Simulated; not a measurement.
**Run report: Sr8Ti8HO24 (charge +1), single-point calculation (part 1 of 2)**

- system: Sr8Ti8HO24 (defect cell, 41 atoms in the cell, total charge +1)
- method: DFT PBE, scalar-relativistic, plane waves, PAW, spin-polarised

The structure derives from an entry of the Crystallography Open Database.

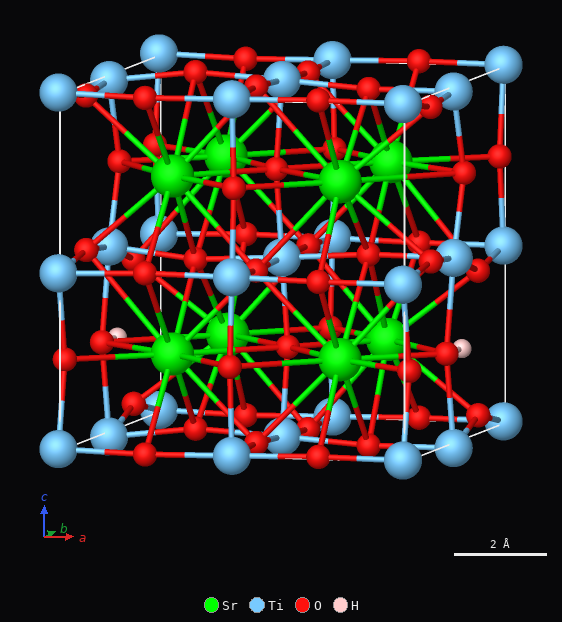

Figure 1. The structure (ball-and-stick view of the cell of the calculation, seen slightly off an axis). An atom can appear more than once, as a periodic image.

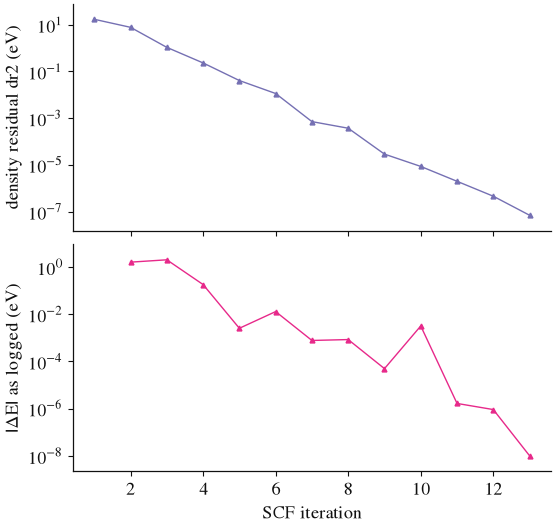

Figure 2. Convergence of the self-consistent field: density residual dr2 and size of the energy change against the SCF iteration. The residual falls at every step.

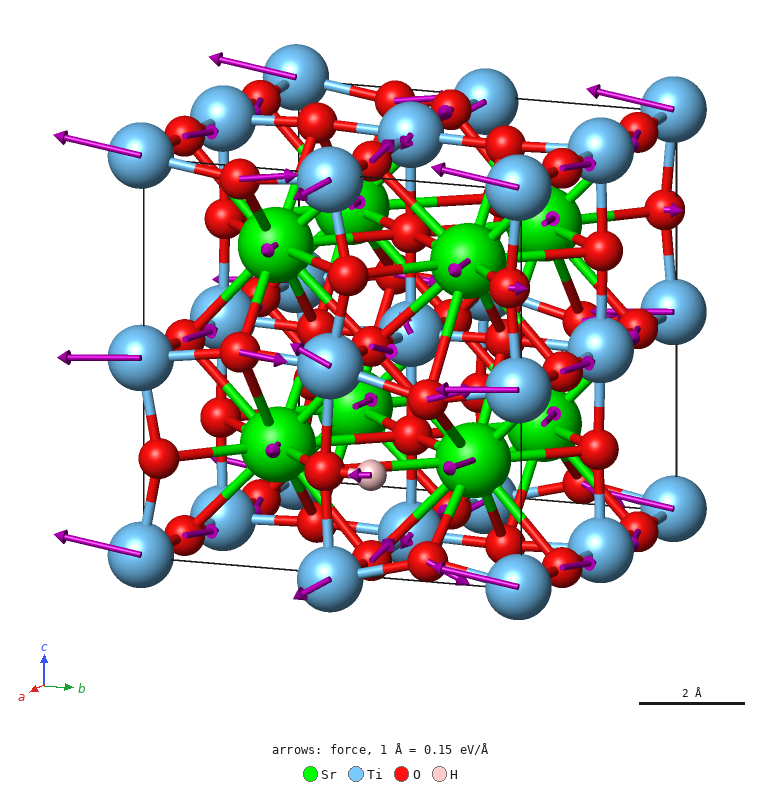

Figure 3. Forces on the atoms as pink arrows (ball-and-stick view of the cell of the calculation, seen slightly off an axis); the smallest are left out. The largest act on Ti9 (0.27 eV/Å); Ti10 (0.26 eV/Å); O25 (0.18 eV/Å); O17, O18 (0.17 eV/Å), among others. Atoms are counted from 1 in the order of the input and aren't labelled in the picture. The geometry is not a stationary point of this energy.

The input and output of the run follow.

The input
```yaml
crystal:
  lattice:
    - [7.81056, 0.0, 0.0]
    - [0.0, 7.81056, 0.0]
    - [0.0, 0.0, 7.81056]
  atoms:
    - { symbol: Sr, position: [0.2525571231, 0.2521305121, 0.2517426705] }
    - { symbol: Sr, position: [0.2554890225, 0.2440215337, 0.7518133604] }
    - { symbol: Sr, position: [0.2654743055, 0.7576742485, 0.2517295828] }
    - { symbol: Sr, position: [0.2606928588, 0.7563617509, 0.7520492724] }
    - { symbol: Sr, position: [0.7402495005, 0.2482843446, 0.2519455715] }
    - { symbol: Sr, position: [0.7421258691, 0.2433752369, 0.751864671] }
    - { symbol: Sr, position: [0.7289956509, 0.7609791697, 0.2517873527], spin: 0.5 }
    - { symbol: Sr, position: [0.7405397521, 0.7520460248, 0.7521623908] }
    - { symbol: Ti, position: [-0.001893878, -0.0086516998, 0.0054989168] }
    - { symbol: Ti, position: [-0.001939916, -0.0088374983, 0.4985863867] }
    - { symbol: Ti, position: [-0.0011552739, 0.4929398636, -0.0145857715] }
    - { symbol: Ti, position: [-0.0010397925, 0.4931198163, 0.5187684954] }
    - { symbol: Ti, position: [0.4980743953, 0.0037556799, 0.0013259884] }
    - { symbol: Ti, position: [0.4979673175, 0.0036861325, 0.5021952492] }
    - { symbol: Ti, position: [0.4982007228, 0.5013972496, 0.0007882269] }
    - { symbol: Ti, position: [0.4981288471, 0.5014448673, 0.5026383254] }
    - { symbol: O, position: [0.2471742099, -0.0006901311, -0.0024348463] }
    - { symbol: O, position: [0.2472064792, -0.0014608741, 0.5057456716] }
    - { symbol: O, position: [0.2463643763, 0.5043285839, 0.0143974856] }
    - { symbol: O, position: [0.2462682826, 0.5054303682, 0.4892874439] }
    - { symbol: O, position: [0.7487983983, 0.0045514055, 0.0062882699] }
    - { symbol: O, position: [0.7488096588, 0.0054236456, 0.4970059805] }
    - { symbol: O, position: [0.7501586694, 0.5002633803, -0.0162756304] }
    - { symbol: O, position: [0.7503045139, 0.4996382521, 0.5200439349] }
    - { symbol: O, position: [0.000941703, 0.2551560318, -0.0315992656] }
    - { symbol: O, position: [0.0017226235, 0.2554093302, 0.5350019713] }
    - { symbol: O, position: [-0.0049200062, 0.7500117802, 0.0490012166] }
    - { symbol: O, position: [-0.0056535247, 0.7498823657, 0.4544548983], spin: 0.5 }
    - { symbol: O, position: [0.4961049772, 0.2520972796, 0.009851179] }
    - { symbol: O, position: [0.4953614644, 0.2521484471, 0.4935231237] }
    - { symbol: O, position: [0.5003726722, 0.7526243195, -0.0060753693] }
    - { symbol: O, position: [0.5012371779, 0.752702133, 0.5092993735] }
    - { symbol: O, position: [0.0021230446, 0.0407447169, 0.251558963] }
    - { symbol: O, position: [-0.0061765543, -0.0337850463, 0.7514753846] }
    - { symbol: O, position: [-0.0162025871, 0.4723580573, 0.251873134], spin: 0.5 }
    - { symbol: O, position: [0.013050836, 0.546381695, 0.7520250282] }
    - { symbol: O, position: [0.4940587721, -0.0042133779, 0.2516235347] }
    - { symbol: O, position: [0.5018708541, 0.0104702566, 0.7516648344] }
    - { symbol: O, position: [0.5124062184, 0.5100854236, 0.251707745] }
    - { symbol: O, position: [0.4833138289, 0.493741067, 0.7516978662] }
    - { symbol: H, position: [0.9918959441, 0.5983744306, 0.2526005718], spin: 0.5 }
magnetization:
  spin_polarized: true
total_charge: 1
basis:
  ecutwfc: 420
  fft_grid_basis: typed
kpoints:
  mp_grid: { grid: [2, 2, 2] }
hamiltonian:
  xc: pbe
  pseudopotentials: { kind: paw }
scf:
  occupations: { method: gaussian, width: 0.05 }
output:
  forces: true
  stress: false
  eigenvalues: true
  bader: true
  write_density: true
  volumetric_format: npy
  populations: true
```

Launched with:
```bash
dft run input.yaml --threads 4 --pin off --max-ram 10240MiB --backend cpu --events-out ev --progress --plain --runs-dir out
```

The program's output
```
Engine: dft, aarch64-unknown-linux-gnu
Pseudopotentials: kind: paw
Pseudopotential: Sr, paw, valence charge 10, recommended cutoff 420 eV (normal), Sr.paw
Pseudopotential: Ti, paw, valence charge 12, recommended cutoff 420 eV (normal), Ti.paw
Pseudopotential: O, paw, valence charge 6, recommended cutoff 420 eV (normal), O.paw
Pseudopotential: H, paw, valence charge 1, recommended cutoff 420 eV (normal), H.paw
Functional definition: PBE
  parameter kappa = 0.804
  parameter beta = 0.06672455060314922
  exchange = pbe_x(kappa = kappa, mu = beta*pi^2/3)
  correlation = pbe_c(beta = beta)
Crystal: 41 atoms, lattice volume = 476.482 Å³
Basis set: ecut = 420 eV, 9315 PW (Γ), exchange–correlation on 108×108×108 points (8 copies of the dense FFT grid, shifted against one another)
Bands: 202, of which v1, the nominal top of the filled ones, is band 160 counted from 1 (159 counted from 0)
Symmetry: 1 space group operations
Space group: P1 (ITA 1), of the structure as read, at distance tolerance 7.8e-5 Å
Magnetic group: BNS 1.1 (UNI 1), of the structure as read, at distance tolerance 7.8e-5 Å
k-points: 8
Non-local potential: Sr, projectors of the file, l = 0: 3, l = 1: 2, l = 2: 2
Non-local potential: Ti, projectors of the file, l = 0: 3, l = 1: 2, l = 2: 3, l = 3: 1
Non-local potential: O, projectors of the file, l = 0: 2, l = 1: 2, l = 2: 1
Non-local potential: H, projectors of the file, l = 0: 2, l = 1: 1
PAW form: soft (Blöchl's): semilocal exchange-correlation on the pseudo side does not see the compensation charge
PAW one-centre angular grid: Sr, 110 points (default); XC on 64 Gauss nodes
PAW one-centre angular grid: Ti, 590 points (default); XC on 64 Gauss nodes
PAW one-centre angular grid: O, 110 points (default); XC on 64 Gauss nodes
PAW one-centre angular grid: H, 110 points (default); XC on 64 Gauss nodes
Initial density: superposition of atomic densities (chi_scale 0.1, normalization cell, long waves kept (reshape's long-wave potential 0.11 eV rms))
Starting moments: Σ|m| = 2 μB on 4 of 41 sites
Initial wavefunctions: pseudopotential atomic-orbital guess
Functional: x = pbe(κ = 0.804, μ = 0.2195149727645171), c = pbe(β = 0.06672455060314922)
SCF iter   1: F=—  HF=-62061.907013 eV  |F-HF|=—  |Δ(HF+E_count)|=         —  Δρ=3.12e-2 (↑3.12e-2 ↓2.70e-2)  dr2=1.68e1  dr2_m=5.86e-1  M=0.000 μB ∫|m|=0.273 μB  β_m=0.30  ethr=3.10e-3  ⟨swp⟩=7.2  Hψ=15027  notcnv=0  defer=86
Mixer restart at iter 1: flushing history
preconditioner: auto → Resta (q_TF=auto, 2.553 Å⁻¹)  ε∞=5.3  [insulator: Δε(μ)=0.504 eV  Ē_g=12.708 eV  σ=0.050 eV  W_gap=1.00  n_scr=146 (ndim 8)  ℏωp=26.4 eV  f_vac=0.000  D(μ)=0.00/eV (n_scr^D=0)  ε∞_Penn≈5.3]
spin=Collinear: Resta preconditioning applied to the charge; magnetization (m = ρ↑ − ρ↓) channel mixes plain (no charge-response kernel on spin).
SCF iter   2: F=—  HF=-62060.303624 eV  |F-HF|=—  |Δ(HF+E_count)|=    1.60e0  Δρ=2.07e-2 (↑2.07e-2 ↓2.04e-2)  dr2=7.62e0  dr2_m=3.18e-1  M=0.000 μB ∫|m|=0.189 μB  β_m=0.57  ethr=3.10e-3  ⟨swp⟩=2.0  Hψ=4432  notcnv=0  defer=544
SCF iter   3: F=—  HF=-62062.312192 eV  |F-HF|=—  |Δ(HF+E_count)|=    2.01e0  Δρ=7.35e-3 (↑7.28e-3 ↓7.35e-3)  dr2=1.06e0  dr2_m=1.30e-2  M=0.000 μB ∫|m|=0.054 μB  β_m=0.60  ethr=2.38e-3  ⟨swp⟩=2.9  Hψ=6113  notcnv=0  defer=534
SCF iter   4: F=—  HF=-62062.492612 eV  |F-HF|=—  |Δ(HF+E_count)|=   1.80e-1  Δρ=3.86e-3 (↑3.86e-3 ↓3.83e-3)  dr2=2.29e-1  dr2_m=3.31e-4  M=0.000 μB ∫|m|=0.017 μB  β_m=0.60  ethr=3.32e-4  ⟨swp⟩=3.4  Hψ=5664  notcnv=0  defer=543
SCF iter   5: F=—  HF=-62062.495146 eV  |F-HF|=—  |Δ(HF+E_count)|=   2.53e-3  Δρ=1.64e-3 (↑1.64e-3 ↓1.62e-3)  dr2=4.05e-2  dr2_m=9.62e-5  M=0.000 μB ∫|m|=0.008 μB  β_m=0.68  ethr=7.17e-5  ⟨swp⟩=2.4  Hψ=4523  notcnv=0  defer=543
SCF iter   6: F=—  HF=-62062.508047 eV  |F-HF|=—  |Δ(HF+E_count)|=   1.29e-2  Δρ=7.61e-4 (↑7.61e-4 ↓7.59e-4)  dr2=1.13e-2  dr2_m=5.61e-6  M=0.000 μB ∫|m|=0.003 μB  β_m=0.59  ethr=1.27e-5  ⟨swp⟩=2.1  Hψ=5218  notcnv=0  defer=542
SCF iter   7: F=—  HF=-62062.508820 eV  |F-HF|=—  |Δ(HF+E_count)|=   7.72e-4  Δρ=2.09e-4 (↑2.09e-4 ↓2.09e-4)  dr2=7.11e-4  dr2_m=6.23e-7  M=0.000 μB ∫|m|=0.001 μB  β_m=0.71  ethr=3.54e-6  ⟨swp⟩=2.1  Hψ=5890  notcnv=0  defer=546
SCF iter   8: F=—  HF=-62062.509662 eV  |F-HF|=—  |Δ(HF+E_count)|=   8.42e-4  Δρ=1.44e-4 (↑1.42e-4 ↓1.44e-4)  dr2=3.71e-4  dr2_m=1.40e-7  M=0.000 μB ∫|m|=0.001 μB  β_m=0.64  ethr=2.22e-7  ⟨swp⟩=2.0  Hψ=5245  notcnv=0  defer=546
SCF iter   9: F=—  HF=-62062.509711 eV  |F-HF|=—  |Δ(HF+E_count)|=   4.95e-5  Δρ=3.71e-5 (↑3.66e-5 ↓3.71e-5)  dr2=2.90e-5  dr2_m=6.63e-8  M=0.000 μB ∫|m|=0.000 μB  β_m=0.70  ethr=1.16e-7  ⟨swp⟩=2.0  Hψ=5152  notcnv=0  defer=545
SCF iter  10: F=—  HF=-62062.506543 eV  |F-HF|=—  |Δ(HF+E_count)|=   3.17e-3  Δρ=2.39e-5 (↑2.39e-5 ↓2.37e-5)  dr2=8.64e-6  dr2_m=1.24e-8  M=0.000 μB ∫|m|=0.000 μB  β_m=0.69  ethr=9.05e-9  ⟨swp⟩=2.7  Hψ=6138  notcnv=0  defer=546
SCF iter  11: F=—  HF=-62062.506545 eV  |F-HF|=—  |Δ(HF+E_count)|=   1.66e-6  Δρ=1.18e-5 (↑1.18e-5 ↓1.16e-5)  dr2=2.00e-6  dr2_m=2.67e-9  M=0.000 μB ∫|m|=0.000 μB  β_m=0.75  ethr=2.70e-9  ⟨swp⟩=2.0  Hψ=5224  notcnv=0  defer=546
SCF iter  12: F=—  HF=-62062.506546 eV  |F-HF|=—  |Δ(HF+E_count)|=   9.14e-7  Δρ=5.16e-6 (↑5.16e-6 ↓5.11e-6)  dr2=4.60e-7  dr2_m=2.18e-10  M=0.000 μB ∫|m|=0.000 μB  β_m=0.68  ethr=6.24e-10  ⟨swp⟩=2.0  Hψ=5112  notcnv=0  defer=546
SCF iter  13: F=-62062.506546 eV  HF=-62062.506546 eV  |F-HF|=3.36e-8  |Δ(HF+E_count)|=   1.01e-8  Δρ=2.08e-6 (↑2.04e-6 ↓2.08e-6)  dr2=7.07e-8  dr2_m=1.82e-11  M=0.000 μB ∫|m|=0.000 μB  ethr=3.13e-11  ⟨swp⟩=14.0  Hψ=22135  notcnv=0
SCF 1 converged in 13 iterations: F = -62062.506546 eV  dr2 = 7.07e-8
  greatest PAW one-centre occupation: 0.999 electrons in one spin orbital (limit 2), on the Ti atom at site 12 (counted from 0), in its partial waves of l = 0
WARN: the starting moments were not kept: the SCF closed with an absolute magnetisation of 7.1e-6 μB, where they sum to 2 μB in size (4 sites). That is at most 0.1 of that sum. Measured as dr2_m measures the in/out step, that magnetisation stands 3.4e-12 eV from none, at or under the dr2_threshold of 1.0e-7 eV: it is no larger than a step whose dr2_m would equal this threshold. The system may hold no moment; this SCF shows only that its start led to no more than that. To try another start: raise the starting moments (crystal.atoms[].spin, magnetization.per_species, magnetization.initial_magnetization, or on a non-collinear deck that types none of these the spinor_matrix: blocks that start its atoms; where the total moment is fixed, keep their sum and leave initial_magnetization as it is; typed ones take the place of any that the run laid by itself, positive ones on a crystal's lanthanoids without a Hubbard term where scf.initial_density.shell_occupations: [] is typed) or, if the notice of its spin-set hold's release reads "site moments contracting" or "site moments show no strong build", lengthen the hold (scf.mixing.spin_hold: { on: { confirm: 4 } }). Each may lead to a state that holds a moment. A second SCF, from the converged charge density, with the starting moments and any scf.initial_density.shell_occupations laid on it anew, would have followed, and was not run: the deck does not ask for one (magnetization.retry_lost_moments is false, the default). To let it run, set magnetization.retry_lost_moments: true and run the deck again, where that key's refused combinations let it; where memory then withholds it, that run's warning says so.
SCF converged after 13 iterations
Magnetization: 0.0000 μB (160.0000 up, 160.0000 down)
Absolute magnetization: 0.0000 μB (∫|ρ↑−ρ↓|, with the PAW one-centre terms)
Spin contamination: 0.0000 ħ² per cell (⟨S²⟩ above its minimum at these occupations)
Per-site moments (μB) at R_I (Å): [(-6.849837457491979e-10, 1.0558706664644677), (2.890476455763352e-9, 1.0759949744845352), (7.20513627867073e-9, 1.0199721907532475), (2.8918268644854674e-11, 1.0460776316604392), (-1.7453062237485643e-9, 1.0662572633012068), (4.1041475714182395e-9, 1.0780815562611412), (3.0533757736067574e-8, 0.9959523851006585), (3.2446100522819386e-10, 1.0686728387145903), (-3.207867760711132e-8, 0.7901428490125602), (2.7361092264782624e-7, 0.7903566940030923), (9.115662347468018e-8, 0.7680934906076946), (2.3299995252796492e-7, 0.7677043444785361), (9.955784546840724e-9, 0.8006173276963352), (1.1641557912420617e-8, 0.8010412526704244), (6.157221538056545e-8, 0.8037675448798784), (8.680925748165752e-8, 0.803783340222217), (-2.4436988930558613e-8, 0.8032781853531101), (-1.8389468398140939e-7, 0.8033967572849674), (-1.2675164565453222e-7, 0.8037591831654517), (-2.2957396308035006e-7, 0.8034120674461819), (8.028335956688557e-10, 0.8043632170191606), (-1.4485434471424808e-7, 0.8043784848974282), (-1.4236908751101857e-7, 0.8015965057921658), (-2.6251021488884564e-7, 0.8014185999116743), (6.2679980962852e-8, 0.7680934906076946), (-1.5322947741565988e-7, 0.7677043444785361), (-9.038454878456072e-8, 0.7901428490125602), (-9.00114412785625e-7, 0.7903566940030923), (-1.310125766100943e-7, 0.8006173276963352), (-5.237029195971298e-8, 0.8010412526704244), (6.792362284029676e-8, 0.8094942683863352), (1.0615043584026609e-7, 0.8090267654485276), (5.6951994854324357e-8, 0.8086902715089934), (5.265488924817841e-8, 0.8188407367128919), (-1.3139227268363615e-8, 0.40685091519446753), (6.976291337875932e-8, 0.7721975168212898), (9.08926923736469e-8, 0.8069349985458631), (-5.665005058201516e-8, 0.8041505761885269), (1.4805936863478977e-8, 0.8102047671556171), (5.300600085458557e-9, 0.8042354596941103), (7.074479541629355e-8, 0.40685091519446753)]
Free energy (F): -62062.506546 eV
Harris-Foulkes:  -62062.506546 eV  (|F-HF|=3.36e-8)
Internal energy: -62062.506546 eV  (E = F + TS)
E sigma→0 (E₀):  -62062.506546 eV
Fermi energy:    10.888298 eV
--- Per-component energies (eV) ---
  E_band       = -1647.464242
  E_kinetic    = 8390.124329
  E_local      = -18999.649109  (includes V_loc(G=0)·N_el)
  E_nonlocal   = 2784.343243
  E_hartree    = 6636.080732
  E_xc         = -3973.989787
  E_vxc        = -4580.955407  (∫ρ·V_xc dr)
  E_paw        = -33709.116175  (= ΣΔE_a)
  E_vpaw       = -2513.548391  (= ΣTr[D̂ρ^β])
  E_aug_tail   = 0.058624  (compensation charges beyond the density's cutoff)
  E_ewald      = -23190.358402
  E_smearing   = -0.000000  (= −TS)
  E_closure    = -0.000000  (closes the sum)
  E_deformation_potential = 20.667806  (in the stress; not in F)
  Σ components = -62062.506546   (vs F -62062.506546, Δ=0.00e0)
```

Run time: the run behind this (41 atoms in its input) needed 4.7 min of wall time on 4 threads of Arm Neoverse N1, with a peak memory of 2.8 GiB. The host was shared with other jobs. The program was a development build.
